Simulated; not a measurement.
# AlN (F-43m): V_N, q = −1, part 2 of 2

How does the lattice of AlN (F-43m) respond to V_N at charge −1, and which states lie at the filling edge? The model is a cell of 96 host atoms with 1 N taken out.

Plane-wave PAW DFT, r2SCAN; relaxation and single points of a defect supercell at fixed charge in a uniform background.

So far: Set-up; Geometry, r2SCAN.

**2. Geometry, r2SCAN (continued)**

Level of this step: plane-wave PAW DFT, r2SCAN; relaxation of all atoms of a defect supercell at fixed charge in a uniform background; PAW set soft_1.

The steps of the relaxation:

```
step  energy less that of the first step (eV)  largest force component (eV/Å)
   1                                   0.0000                          1.7466
   2                                  -1.8221                          1.1234
   3                                  -2.5388                          0.6684
   4                                  -2.7953                          0.4318
   5                                  -2.8788                          0.7817
   6                                  -3.0539                          0.4045
   7                                  -3.1219                          0.1440
   8                                  -3.1308                          0.1013
   9                                  -3.1373                          0.0218
  10                                  -3.1375                          0.0128
```

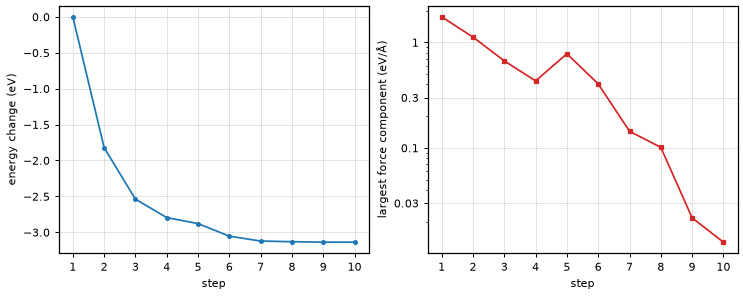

Energy and largest force along the relaxation.

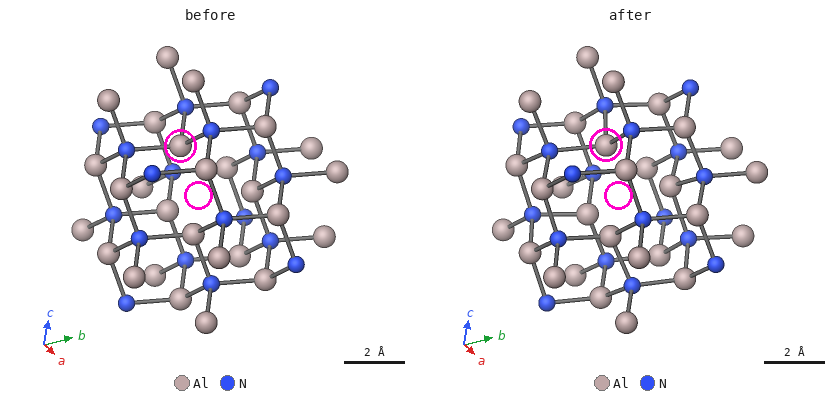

Before and after: the atoms that start within 5 Å of the centre. Al54, which moves most, is ringed if it is among them. A ring with no atom in it marks the empty centre.

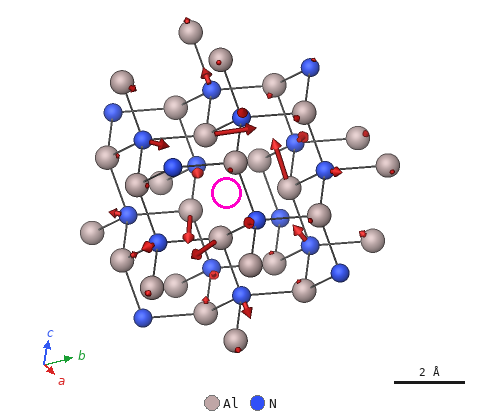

Displacements in the relaxation from the typed sites near the centre, exaggerated, the mean shift taken out; the longest in the cell stands for 0.20 Å. A ring marks the centre wherever it is empty.

The atoms that moved most (Å, from the sites as typed, ahead of the random displacement, the mean shift of all atoms taken out):

```
atom      dx      dy      dz  length
Al54   0.120  -0.121   0.100   0.197
Al60   0.120   0.100  -0.120   0.197
Al53  -0.096   0.109   0.109   0.181
Al84  -0.127  -0.089  -0.089   0.179
 N48   0.028  -0.067   0.065   0.097
 N59   0.028   0.064  -0.067   0.097
 N30   0.043  -0.074  -0.013   0.087
 N24   0.044  -0.013  -0.074   0.087
```

The largest force component ends at 0.0128 eV/Å, within the tolerance of 0.02 eV/Å. The energy fell by 3.14 eV, counted from the randomly displaced start.

The atoms nearest to the centre after the run:

```
atom  distance (Å)
Al53         1.832
Al54         1.835
Al60         1.848
Al84         1.874
 N48         2.988
 N59         3.005
 N22         3.017
 N85         3.023
```

**3. Levels and charges at this geometry**

Defect states can disperse in a cell of this size, so the energy is taken again at a 2×2×2 shifted mesh, on the relaxed structure. This run also reports how far each state near the gap is spread.

The sampling is now a 2×2×2 shifted mesh.

Contents of qm1.point/input.yaml:

```yaml
crystal:
  checkpoint: "../qm1.relax.run"
  host: checkpoint
total_charge: -1
basis:
  ecutwfc: 500
  xc_grid: 2
hamiltonian:
  xc: r2scan
  pseudopotentials: { kind: paw, paw: { folder: soft_1 } }
kpoints:
  mp_grid: { grid: [2, 2, 2], shift: [0.5, 0.5, 0.5] }
scf:
  occupations: { method: fermi_dirac, width: 0.01 }
  max_iter: 80
output:
  forces: true
  eigenvalues: true
  charged_corrections:
    epsilon: 4.64
    static_epsilon: 8.51
    defect_position: [0.416667, 0.5625, 0.5625]
  eigenstates: { localisation: true }
  populations: true
  band_densities: [{ bands: [v1, v1] }, { bands: [c1, c1] }]
  write_density: true
  write_potential: true
  volumetric_format: npy
checkpoint:
  read: "../qm1.relax.run"
  write: "../qm1.point.run"
  compress: false
  write_wavefunctions: false
  write_every: 100000
```

Launch:

```bash
> dft run input.yaml --threads 4 --pin off --max-ram 15073MiB --backend cpu --events-out ev --progress --plain --runs-dir out
```

Numbers of over 12 decimals in the logs are rounded to 6 here.

The log of the run:

```text
[...]
crystal.checkpoint: the structure is that of <dir>, a `relax` run, at its step 10: its result, under r2scan at a charge of -1 e; 95 atoms read, 0 with a starting moment; crystal.structure_sha256 for this input is
[...]
Crystal: 95 atoms, lattice volume = 1001.070 Å³
Basis set: ecut = 500 eV, 25403 PW (Γ), exchange–correlation on 144×192×192 points (8 copies of the dense FFT grid, shifted against one another)
Bands: 285, of which v1, the nominal top of the filled ones, is band 190 counted from 1 (189 counted from 0)
Symmetry: 1 space group operations
[...]
k-points: 4 of 8 (time reversal used)
[...]
SCF iter   7: F=-44163.277477 eV  HF=-44163.277477 eV  |F-HF|=9.17e-10  |Δ(HF+E_count)|=   4.68e-9  Δρ=6.25e-7  dr2=4.67e-9  dr2_τ=2.73e-10  ethr=2.63e-11  ⟨swp⟩=7.0  Hψ=5208  notcnv=0
SCF 1 converged in 7 iterations: F = -44163.277477 eV  dr2 = 4.67e-9
[...]
SCF converged after 7 iterations
Free energy (F): -44163.277477 eV
[...]
Internal energy: -44163.277477 eV  (E = F + TS)
E sigma→0 (E₀):  -44163.277477 eV
Fermi energy:    10.480489 eV
[...]
--- Forces (eV/Å), atoms counted from 1 ---
  atom   1  Al     0.01860223    -0.00244104    -0.00284013
  atom   2  N     -0.01301912     0.00164523     0.00087625
  [... 19 atoms left out ...]
  atom  22  N     -0.00728776    -0.00375631    -0.00490933
  [... 23 atoms left out ...]
  atom  46  N     -0.04725071     0.00320338    -0.05921061
  [... 1 atom left out ...]
  atom  48  N      0.01192675     0.02167178    -0.01743266
  [... 4 atoms left out ...]
  atom  53  Al    -0.01836849     0.03558595     0.03593004
  atom  54  Al     0.00691521    -0.02409878     0.07287379
  atom  55  N     -0.00015173     0.04357375    -0.00373369
  [... 3 atoms left out ...]
  atom  59  N      0.01114425    -0.01939777     0.02205108
  atom  60  Al     0.00667032     0.07630296    -0.02515187
  [... 23 atoms left out ...]
  atom  84  Al     0.01570447    -0.06949340    -0.07059728
  atom  85  N     -0.02561071     0.00720766     0.00688586
  [... 10 atoms left out ...]
  max |Σ_I F_I| component: 3.91e-2 eV/Å
--- Charged-cell corrections in eV (Makov–Payne, q = -1.000 e, ε = 4.640 of the electrons, 8.510 with the ions) ---
[...]
E_corr1          = +0.441920  (monopole, q²α_M/2εL)
  F Makov-Payne    = n/a  (the rows are of the electrons' constant alone; dft place-levels tells what screens the charge)
[...]
--- Band table (eV) ---
[...]
[... further k-points left out ...]
--- Löwdin populations: 95 sites ---
  site symbol       q [e]
     0     Al      1.8956
     1      N      6.0514
  [... 19 atoms left out ...]
    21      N      6.0165
  [... 23 atoms left out ...]
    45      N      6.0590
  [... 1 atom left out ...]
    47      N      6.0182
  [... 4 atoms left out ...]
    52     Al      2.2362
    53     Al      2.2448
    54      N      6.0578
  [... 3 atoms left out ...]
    58      N      6.0182
    59     Al      2.2446
  [... 23 atoms left out ...]
    83     Al      2.2391
    84      N      6.0173
  [... 10 atoms left out ...]
  spilling = 0.008188 (of n_electrons = 380.000000)
--- Band densities, each state counted as filled ---
  window                                       electrons  max residual (eV)  cut levels
  bands: [v1, v1]                               2.000000             1.3e-9           0
  bands: [c1, c1]                               2.000000             3.9e-4           0
```

It took 2.5 min on 4 threads of Arm Neoverse V2, shared host; peak memory 6.6 GiB; 10 min of CPU time.

Under r2SCAN at a 2×2×2 shifted mesh the largest force component on this structure is 0.08 eV/Å.

From eigenstates.tsv, first k-point; energies on the run's zero. The participation number counts the atoms that a state is spread over, of 95; bands count from 0.

```
spin  band  energy (eV)  occupation  participation  largest share on  share
both   184        6.421        2.00           52.3               N69   0.03
both   185        6.478        2.00           52.5               N32   0.03
both   186        6.538        2.00           54.7               N95   0.04
both   187        6.567        2.00           49.5               N22   0.04
both   188        7.046        2.00           14.0              Al53   0.13
both   189       10.134        2.00           14.2              Al84   0.13
both   190       10.767        0.00           78.8              Al53   0.03
both   191       11.461        0.00           18.0              Al53   0.13
both   192       11.561        0.00           49.0              Al54   0.06
both   193       11.736        0.00           82.6              Al84   0.03
both   194       11.764        0.00           33.1              Al54   0.09
```

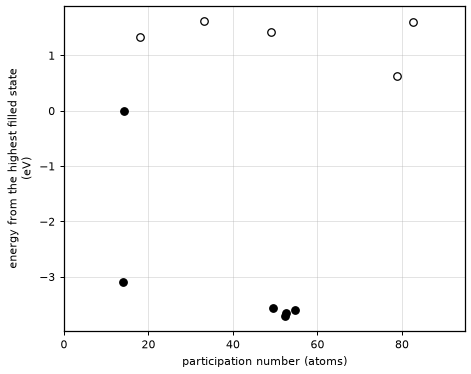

States next to the filling edge at the first k-point: energy against spread. Filled marks are occupied, open marks empty.

Under r2SCAN at the first k-point of a 2×2×2 shifted mesh, the highest filled state is spread over 14 of 95 atoms, and the lowest empty one, 0.63 eV above it, is spread over 79 of 95 atoms.

Löwdin populations of the atoms near the centre, and their excess over far atoms of the same element, which can also hold differences between inequivalent host sites (the log counts sites from 0):

```
atom  distance from the centre (Å)  electrons  excess
Al53                          1.83      2.236   0.340
Al54                          1.83      2.245   0.349
Al60                          1.85      2.245   0.348
Al84                          1.87      2.239   0.343
 N48                          2.99      6.018  -0.033
 N59                          3.01      6.018  -0.033
 N22                          3.02      6.017  -0.035
 N85                          3.02      6.017  -0.034
```

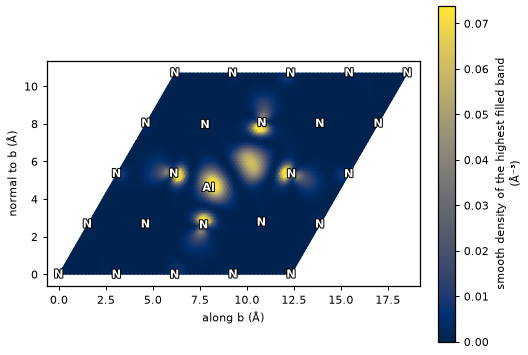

Smooth density of the highest filled band in the bc plane at fractional x = 0.417, through the centre, with atoms of N and Al within 0.45 Å of it.

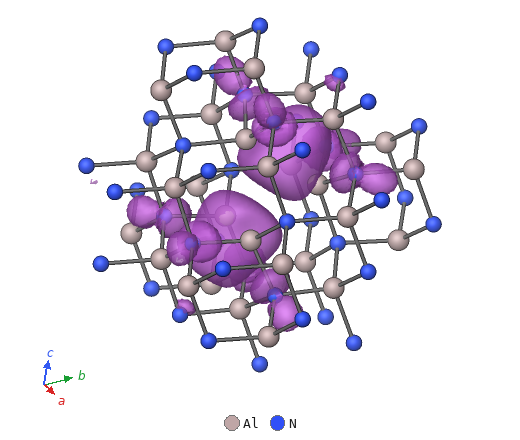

Surface of smooth density of the highest filled band = 0.012 Å⁻³, which holds about 70 % of the integral of its size. Atoms within 5.5 Å of the centre are drawn.

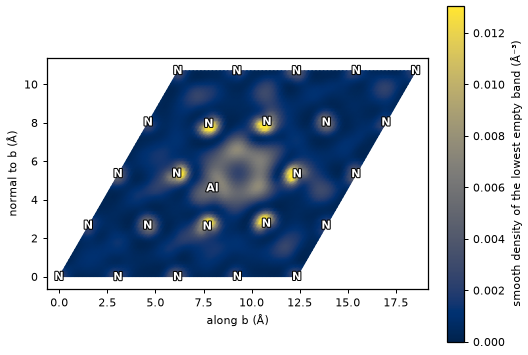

Smooth density of the lowest empty band in the bc plane at fractional x = 0.417, through the centre, with atoms of N and Al within 0.45 Å of it.

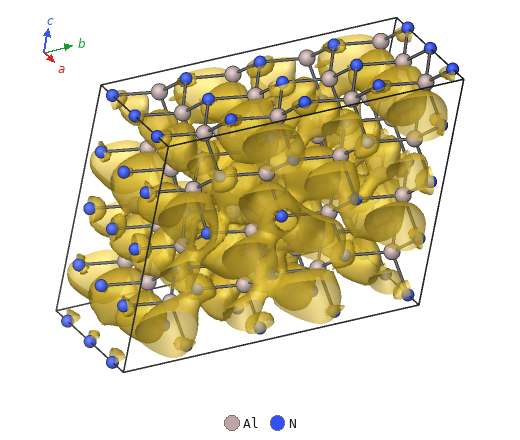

Surface of smooth density of the lowest empty band = 0.0021 Å⁻³, which holds about 70 % of the integral of its size. Bonds to atoms that aren't drawn are left out.

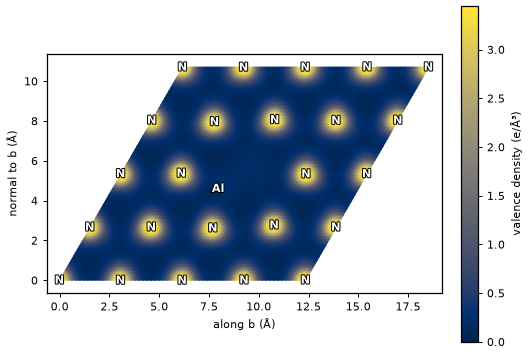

Valence density in the bc plane at fractional x = 0.417, through the centre, with atoms of N and Al within 0.45 Å of it. It is the smooth field of the valence electrons, not physical close to the nuclei.

From the caveats of place-levels on the r2SCAN run of this state at a 2×2×2 shifted mesh, each cut to its opening words:

- charge −1: it parts from the run at its places by a charge that spreads by about 1.4 Å along one vector (1.3 Å or more is wide), by its potential at epsilon 4.64, taken [...]

**4. Outcome**

```yaml
charge: −1
total_moment: none, the run has no spin polarisation
energy_over_the_lowest_state_of_this_charge_uncorrected: 0.08 eV
energy_gained_in_the_first_finished_relaxation_of_this_state_as_set_up: 3.14 eV, from the randomly displaced start
largest_displacement_from_the_ideal_sites: 0.20 Å
atoms_nearest_to_the_centre: Al 1.83, Al 1.83, Al 1.85, Al 1.87, N 2.99, N 3.01, N 3.02, N 3.02 Å
highest_filled_state_at_the_first_k_point: spread over 14 of 95 atoms
lowest_empty_state_at_the_first_k_point: 0.63 eV above it, spread over 79 of 95 atoms
```

**Reading.** At charge −1 the cell relaxes by 3.14 eV from its start (a figure that depends in part on that start) in its first finished relaxation; after the last one (r2SCAN) atoms stand up to 0.20 Å from the ideal sites; at the first k-point the highest filled state is spread over 14 of 95 atoms and the lowest empty one lies 0.63 eV above it. place-levels (r2SCAN) holds charge −1 at 2 μB (lowest) and 0 μB (0.08 eV over the lowest), and puts (0/−1) at 4.19 eV above the valence top, with a gap of 3.93 eV. Another run of this charge, with another spin or start, lies 0.08 eV lower under r2SCAN at a 2×2×2 shifted mesh, a margin that sampling or further relaxation can turn. The energy fell by 3.138 eV from the randomly displaced start; against the sites as typed, Al54 ends farthest off, by 0.20 Å, once the mean shift is taken out. What this leaves open: r2SCAN makes the gap too small and tends to spread out bound carriers.

[Logs are printed without paths, hosts, clocks, repeated set-up lines and the standing remarks that a program may print on its own settings, such as how far it seeks lower states.]

[Hosts, paths, dates, database ids (printed as entryN), source tags and the programs' standing remarks are cut or masked in the printed files.]

[A defect's name tells the site on which it was built; relaxed atoms can leave that site.]

[For some hosts the program warned that the k-mesh of the response run may be too coarse for force constants and the static dielectric constant; such warnings are not shown here.]
